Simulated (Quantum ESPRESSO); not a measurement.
# Bands of HfO₂ along high-symmetry lines

HfO₂ in the orthorhombic space group Immm, with a = 3.523 Å, b = 3.609 Å and c = 5.025 Å. The plot shows bands calculated in Quantum ESPRESSO with the PBEsol functional (a plane-wave cutoff of 612 eV and 6 × 6 × 6 k-points). Dots are the computed points. Zero is the top of the valence band.

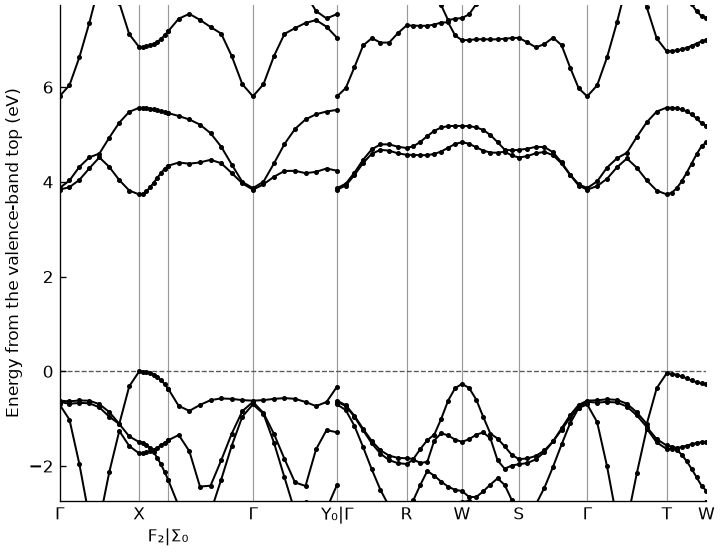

## Read from the plot

1. Where on the path does the valence band peak?
2. Where is the bottom of the conduction band?
3. Is the gap on this path direct, and how large is it?

## Answers

1. At X.
2. At X. Another minimum, at T, lies only 2 meV higher.
3. Direct, 3.73 eV.

Gaps from PBEsol tend to fall short of measured ones, often by a third or more. The run leaves out spin–orbit coupling, which for Hf splits and shifts bands noticeably. HfO₂ normally takes another structure (P2₁/c).

Run time: 5.1 s on 4 MPI ranks of Arm Neoverse V1, shared host (Quantum ESPRESSO's pw.x, bands at fixed density, PBEsol, HfO2, 3 atoms, cutoff 45 Ry). The earlier runs whose files it reads are not counted.

[This study's Quantum ESPRESSO runs used version 7.5.]
